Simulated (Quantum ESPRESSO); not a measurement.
# ZrO2 (P4_2/nmc): Raman and infrared activity

Wanted: vibrational spectra of ZrO2 (P4_2/nmc) from linear and non-linear response.

Program: Quantum ESPRESSO 8.0 development, patched. Level of theory: DFT LDA, scalar-relativistic, plane waves, PseudoDojo norm-conserving pseudopotentials. Results are calculated unless marked as measured.

### 1. Set-up

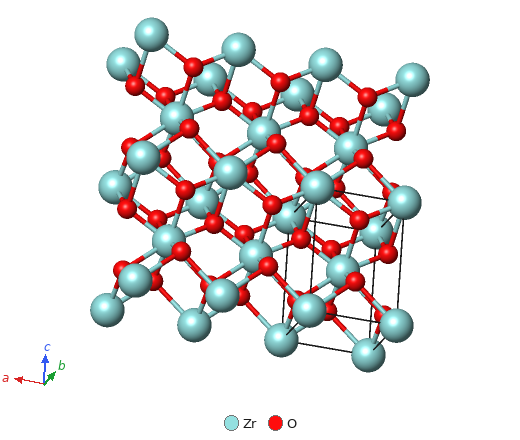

Start, viewed from a free direction; zirconium light teal, oxygen red. 3×1×2 cells are drawn. Some periodic images of atoms are drawn too.

### 2. A first look

Before anything dear is run, a loose run with smearing shows whether this is a metal and how far the cell is from rest.

File probe.in:

```
 &control
    calculation='scf',
    prefix='x',
    outdir='./tmp',
    pseudo_dir='./pseudo',
    tprnfor=.true.,
    tstress=.true.,
    verbosity='high',
 /
 &system
    ibrav=0,
    nat=6,
    ntyp=2,
    ecutwfc=84.0,
    occupations='smearing',
    smearing='gaussian',
    degauss=0.01,
 /
 &electrons
    conv_thr=1.0d-07,
    mixing_beta=0.7,
    electron_maxstep=100,
 /
ATOMIC_SPECIES
 Zr     91.2240  Zr.upf
 O      15.9990  O.upf
CELL_PARAMETERS angstrom
     3.596100000    0.000000000    0.000000000
     0.000000000    3.596100000    0.000000000
     0.000000000    0.000000000    5.177000000
ATOMIC_POSITIONS crystal
 Zr     0.000000000   0.000000000   0.000000000
 Zr     0.500000000   0.500000000   0.500000000
 O      0.000000000   0.500000000   0.203000000
 O      0.000000000   0.500000000   0.703000000
 O      0.500000000   0.000000000   0.297000000
 O      0.500000000   0.000000000   0.797000000
K_POINTS automatic
 6 6 4 0 0 0
```

The run is started by

```sh
> OMP_NUM_THREADS=1 mpirun -n 8 pw.x -nk 8 -in probe.in > probe.out
```

The log of the run:

```text
[banners, grids, parts of the stress and lines that vanish by symmetry left out]
Program PWSCF v.8.0dev
     Message from routine setup:
     using ibrav=0 with symmetry is DISCOURAGED, use correct ibrav instead
[...]
kinetic-energy cutoff     =      84.0000  Ry
     charge density cutoff     =     336.0000  Ry
     scf convergence threshold =      1.0E-07
[...]
Exchange-correlation= SLA-PW-NOGX-NOGC
                           (   1   4   0   0   0   0   0)
[...]
16 Sym. Ops., with inversion, found ( 8 have fractional translation)
[...]
(     0          1          0      )
                  (     0          0          1      )
[...]
(  0.0000000  1.0000000  0.0000000 )
                  (  0.0000000  0.0000000  1.0000000 )
[...]
(     0         -1          0      )
[...]
c_bands: 1 eigenvalues not converged on the other pools
[...]
End of self-consistent calculation
[...]
the Fermi energy is    13.4756 ev
!    total energy              =    -335.72329997 Ry
[...]
convergence has been achieved in  11 iterations
[...]
atom    1 type  1   force =     0.00000000    0.00000000    0.00000000
     atom    2 type  1   force =     0.00000000    0.00000000    0.00000000
     atom    3 type  2   force =     0.00000000    0.00000000   -0.00311919
     atom    4 type  2   force =     0.00000000    0.00000000   -0.00311919
     atom    5 type  2   force =     0.00000000    0.00000000    0.00311919
     atom    6 type  2   force =     0.00000000    0.00000000    0.00311919
[...]
Total force =     0.006238     Total SCF correction =     0.000007
[...]
total   stress  (Ry/bohr**3)                   (kbar)     P=      -78.74
[...]
XML data file, charge density, pseudopotentials, collected wavefunctions

   JOB DONE.
```

Run time: 13 s. Hardware: 8 MPI ranks of Arm Neoverse V2, shared host; 1.7 min of CPU time.

This step gave:

```yaml
volume_per_atom: 11.16 Å³
pressure: -7.874 GPa
gap_on_the_k_mesh: 3.931 eV
```

A gap of 3.9 eV opens on this mesh, so the crystal is taken as an insulator; the start stands at -7.9 GPa.

### 3. Relaxation

The relaxation runs at a cutoff a fifth above that of the response, since stress converges more slowly with the basis than frequencies do. Forces and stress are brought to rest with tight thresholds.

relax.in, as its differences from probe.in of step 2:

```diff
@@ -1,3 +1,3 @@
  &control
-    calculation='scf',
+    calculation='vc-relax',
     prefix='x',
@@ -7,3 +7,5 @@
     tstress=.true.,
-    verbosity='high',
+    forc_conv_thr=2.0d-05,
+    etot_conv_thr=1.0d-07,
+    nstep=40,
  /
@@ -13,11 +15,15 @@
     ntyp=2,
-    ecutwfc=84.0,
-    occupations='smearing',
-    smearing='gaussian',
-    degauss=0.01,
+    ecutwfc=101,
+    occupations='fixed',
+    nbnd=26,
  /
  &electrons
-    conv_thr=1.0d-07,
+    conv_thr=1.0d-11,
     mixing_beta=0.7,
     electron_maxstep=100,
+ /
+ &ions
+ /
+ &cell
+    press_conv_thr=0.2,
  /
```

The run is started by

```sh
> OMP_NUM_THREADS=1 mpirun -n 8 pw.x -nk 8 -in relax.in > relax.out
```

The log of the run:

```text
[banners, grids, parts of the stress and lines that vanish by symmetry left out]
[banner, memory and clock lines left out]
Program PWSCF v.8.0dev

[...]
kinetic-energy cutoff     =     101.0000  Ry
     charge density cutoff     =     404.0000  Ry
     scf convergence threshold =      1.0E-11
[...]
energy convergence thresh.=      1.0E-07
     force convergence thresh. =      2.0E-05
     press convergence thresh. =      2.0E-01
     Exchange-correlation= SLA-PW-NOGX-NOGC
                           (   1   4   0   0   0   0   0)
[...]
16 Sym. Ops., with inversion, found ( 8 have fractional translation)
[...]
number of k points=    30
[...]
c_bands: 3 eigenvalues not converged on the other pools
[...]
c_bands: 1 eigenvalues not converged on the other pools
[...]
End of self-consistent calculation
[...]
highest occupied, lowest unoccupied level (ev):    11.0065   14.9379
!    total energy              =    -335.72338679 Ry
[...]
convergence has been achieved in  17 iterations
[...]
atom    1 type  1   force =     0.00000000    0.00000000    0.00000000
     atom    2 type  1   force =     0.00000000    0.00000000   -0.00000000
     atom    3 type  2   force =     0.00000000    0.00000000   -0.00312009
     atom    4 type  2   force =     0.00000000    0.00000000   -0.00312009
     atom    5 type  2   force =     0.00000000    0.00000000    0.00312009
     atom    6 type  2   force =     0.00000000    0.00000000    0.00312009
     Total force =     0.006240     Total SCF correction =     0.000000
[...]
total   stress  (Ry/bohr**3)                   (kbar)     P=      -78.23
[...]
number of bfgs steps    =   0
[...]
CELL_PARAMETERS (angstrom)
[...]
ATOMIC_POSITIONS (crystal)
Zr               0.0000000000        0.0000000000        0.0000000000
Zr               0.5000000000        0.5000000000        0.5000000000
O                0.0000000000        0.5000000000        0.2026810736
O                0.0000000000        0.5000000000        0.7026810736
[...]
New effective cutoffs (rho, wfc):  415.21  103.85
[...]
End of self-consistent calculation
[...]
highest occupied, lowest unoccupied level (ev):    11.6507   15.7157
!    total energy              =    -335.72689921 Ry
[...]
convergence has been achieved in  10 iterations
[...]
atom    1 type  1   force =     0.00000000    0.00000000    0.00000000
     atom    2 type  1   force =     0.00000000    0.00000000    0.00000000
     atom    3 type  2   force =     0.00000000    0.00000000    0.00470238
     atom    4 type  2   force =     0.00000000    0.00000000    0.00470238
     atom    5 type  2   force =     0.00000000    0.00000000   -0.00470238
     atom    6 type  2   force =     0.00000000    0.00000000   -0.00470238
     Total force =     0.009405     Total SCF correction =     0.000000
[...]
total   stress  (Ry/bohr**3)                   (kbar)     P=       23.66
[...]
number of bfgs steps    =   1
[...]
CELL_PARAMETERS (angstrom)
[...]
ATOMIC_POSITIONS (crystal)
[...]
New effective cutoffs (rho, wfc):  412.51  103.18
[...]
End of self-consistent calculation
[...]
highest occupied, lowest unoccupied level (ev):    11.5068   15.5373
!    total energy              =    -335.72724925 Ry
[...]
convergence has been achieved in   9 iterations
[...]
number of bfgs steps    =   5
[...]
highest occupied, lowest unoccupied level (ev):    11.5614   15.5782
!    total energy              =    -335.72743029 Ry
[...]
convergence has been achieved in   9 iterations
[...]
Total force =     0.002340     Total SCF correction =     0.000001
[...]
total   stress  (Ry/bohr**3)                   (kbar)     P=       -0.54
[...]
number of bfgs steps    =   6
[...]
highest occupied, lowest unoccupied level (ev):    11.6092   15.6024
!    total energy              =    -335.72747276 Ry
[...]
convergence has been achieved in  10 iterations
[...]
Total force =     0.000616     Total SCF correction =     0.000000
[...]
total   stress  (Ry/bohr**3)                   (kbar)     P=        0.01
[...]
number of bfgs steps    =   7
[...]
New effective cutoffs (rho, wfc):  414.20  103.74
[...]
highest occupied, lowest unoccupied level (ev):    11.6241   15.6092
!    total energy              =    -335.72747569 Ry
[...]
convergence has been achieved in   9 iterations
[...]
Total force =     0.000037     Total SCF correction =     0.000000
[...]
total   stress  (Ry/bohr**3)                   (kbar)     P=        0.04
[...]
number of bfgs steps    =   8
[...]
CELL_PARAMETERS (angstrom)
[...]
ATOMIC_POSITIONS (crystal)
[...]
New effective cutoffs (rho, wfc):  414.20  103.74
[...]
End of self-consistent calculation
[...]
highest occupied, lowest unoccupied level (ev):    11.6245   15.6093
!    total energy              =    -335.72747570 Ry
[...]
convergence has been achieved in   6 iterations
[...]
atom    5 type  2   force =     0.00000000    0.00000000   -0.00000135
     atom    6 type  2   force =     0.00000000    0.00000000   -0.00000135
     Total force =     0.000003     Total SCF correction =     0.000000
[...]
total   stress  (Ry/bohr**3)                   (kbar)     P=        0.00
[...]
bfgs converged in  10 scf cycles and   9 bfgs steps
[...]
End of BFGS Geometry Optimization
     Final enthalpy           =    -335.7274756969 Ry
     File ./tmp/x.bfgs deleted, as requested
[...]
CELL_PARAMETERS (angstrom)
[...]
ATOMIC_POSITIONS (crystal)
[...]
O                0.5000000000        0.0000000000        0.2926839015
O                0.5000000000        0.0000000000        0.7926839015
[...]
Final scf calculation at the relaxed structure.
[...]
kinetic-energy cutoff     =     101.0000  Ry
     charge density cutoff     =     404.0000  Ry
     scf convergence threshold =      1.0E-13
[...]
press convergence thresh. =      2.0E-01
     Exchange-correlation= SLA-PW-NOGX-NOGC
                           (   1   4   0   0   0   0   0)
[...]
16 Sym. Ops., with inversion, found ( 8 have fractional translation)
[...]
number of k points=    30
[...]
c_bands:  1 eigenvalues not converged
     c_bands: 8 eigenvalues not converged on the other pools
[...]
End of self-consistent calculation
[...]
highest occupied, lowest unoccupied level (ev):    11.6245   15.6093
!    total energy              =    -335.72746828 Ry
[...]
convergence has been achieved in  17 iterations
[...]
atom    1 type  1   force =     0.00000000    0.00000000    0.00000000
     atom    2 type  1   force =     0.00000000    0.00000000    0.00000000
     atom    3 type  2   force =     0.00000000    0.00000000    0.00000149
     atom    4 type  2   force =     0.00000000    0.00000000    0.00000149
     atom    5 type  2   force =     0.00000000    0.00000000   -0.00000149
     atom    6 type  2   force =     0.00000000    0.00000000   -0.00000149
     Total force =     0.000003     Total SCF correction =     0.000000
[...]
total   stress  (Ry/bohr**3)                   (kbar)     P=        0.01
[...]
XML data file, charge density, pseudopotentials, collected wavefunctions
```

Run time: 2.4 min. Hardware: 8 MPI ranks.

The steps of the relaxation:

```csv
step,energy less that of the first step (eV),largest force (eV/Å),pressure (GPa),volume (Å³)
1,0.0000,0.0802,-7.82,66.95
2,-0.0478,0.1209,2.37,64.31
3,-0.0526,0.0675,-0.15,64.90
4,-0.0530,0.0630,-0.14,64.87
5,-0.0535,0.0559,-0.12,64.84
6,-0.0542,0.0455,-0.09,64.79
7,-0.0550,0.0301,-0.05,64.72
8,-0.0556,0.0079,0.00,64.62
9,-0.0556,0.0005,0.00,64.59
10,-0.0556,0.0000,0.00,64.59
11,-0.0555,0.0000,0.00,64.59
```

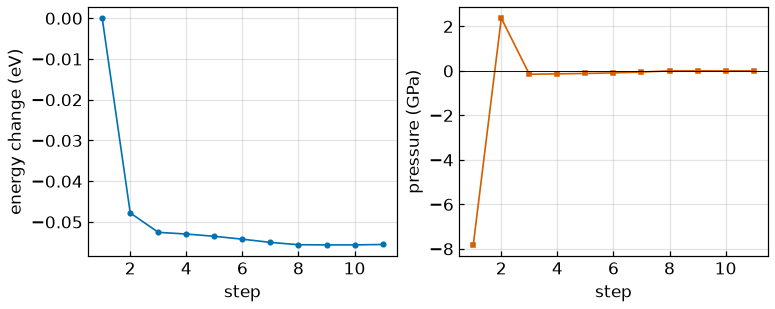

Energy and pressure along the relaxation.

```csv
"conventional cell, symmetrised",before,after,change
a (Å),3.596,3.556,-1.1 %
b (Å),3.596,3.556,-1.1 %
c (Å),5.177,5.108,-1.3 %
volume (Å³/atom),11.16,10.77,-3.5 %
```

The atoms that moved most (Å, as changes of fractional coordinates times the final cell):

```csv
atom,dx,dy,dz,length
O4,0.000,0.000,0.022,0.022
O6,0.000,0.000,-0.022,0.022
O5,0.000,0.000,-0.022,0.022
O3,0.000,0.000,0.022,0.022
```

The last row of the table of steps is pw.x's closing run on a basis chosen anew for the final cell, so its energy can jump.

This step gave:

```yaml
volume_per_atom: 10.77 Å³
pressure: 3.33e-4 GPa
gap_on_the_k_mesh: 3.985 eV
```

The volume changes by -3.5 % from the cell with which this run began.

### 4. Ground state

The response is built on this ground state, so it is converged far tighter than an energy would need. With a gap, occupations are fixed, which also allows the response to an electric field.

File scf.in:

```
 &control
    calculation='scf',
    prefix='x',
    outdir='./tmp',
    pseudo_dir='./pseudo',
    tprnfor=.true.,
    tstress=.true.,
 /
 &system
    ibrav=0,
    nat=6,
    ntyp=2,
    ecutwfc=84.0,
    occupations='fixed',
    nbnd=26,
 /
 &electrons
    conv_thr=1.0d-12,
    mixing_beta=0.7,
    electron_maxstep=100,
 /
ATOMIC_SPECIES
 Zr     91.2240  Zr.upf
 O      15.9990  O.upf
CELL_PARAMETERS angstrom
     3.556031929    0.000000000    0.000000000
     0.000000000    3.556031929    0.000000000
     0.000000000    0.000000000    5.107822083
ATOMIC_POSITIONS crystal
 Zr     0.000000000   0.000000000   0.000000000
 Zr     0.500000000   0.500000000   0.500000000
 O      0.000000000   0.500000000   0.207316098
 O      0.000000000   0.500000000   0.707316098
 O      0.500000000   0.000000000   0.292683902
 O      0.500000000   0.000000000   0.792683902
K_POINTS automatic
 8 8 4 0 0 0
```

The run is started by

```sh
> OMP_NUM_THREADS=1 mpirun -n 8 pw.x -nk 8 -in scf.in > scf.out
```

The log of the run:

```text
[banners, grids, parts of the stress and lines that vanish by symmetry left out]
[banner, memory and clock lines left out]
Program PWSCF v.8.0dev

[...]
kinetic-energy cutoff     =      84.0000  Ry
     charge density cutoff     =     336.0000  Ry
     scf convergence threshold =      1.0E-12
[...]
Exchange-correlation= SLA-PW-NOGX-NOGC
                           (   1   4   0   0   0   0   0)
[...]
16 Sym. Ops., with inversion, found ( 8 have fractional translation)
[...]
number of k points=    45
[...]
c_bands: 5 eigenvalues not converged on the other pools
[...]
End of self-consistent calculation
[...]
highest occupied, lowest unoccupied level (ev):    11.6245   15.6093
!    total energy              =    -335.72738396 Ry
[...]
convergence has been achieved in  17 iterations
[...]
atom    1 type  1   force =     0.00000000    0.00000000    0.00000000
     atom    2 type  1   force =     0.00000000    0.00000000    0.00000000
     atom    3 type  2   force =     0.00000000    0.00000000   -0.00000011
     atom    4 type  2   force =     0.00000000    0.00000000   -0.00000011
     atom    5 type  2   force =     0.00000000    0.00000000    0.00000011
     atom    6 type  2   force =     0.00000000    0.00000000    0.00000011
     Total force =     0.000000     Total SCF correction =     0.000000
[...]
total   stress  (Ry/bohr**3)                   (kbar)     P=       -0.43
[...]
XML data file, charge density, pseudopotentials, collected wavefunctions
```

The job ended after 26 s (8 MPI ranks; 3.4 min of CPU time).

This step gave:

```yaml
pressure: -0.04267 GPa
```

The cell stands at -0.043 GPa, close enough for phonons.

(Part 1 of 3 ends here.)

[Host names and launcher messages were left out of these logs when they were recorded.]

[Logs are printed without paths, hosts, clocks, repeated set-up lines and the standing remarks that a program may print on its own settings, such as how far it seeks lower states.]

[Hosts, paths, dates, database ids (printed as entryN), source tags and the programs' standing remarks are cut or masked in the printed files.]
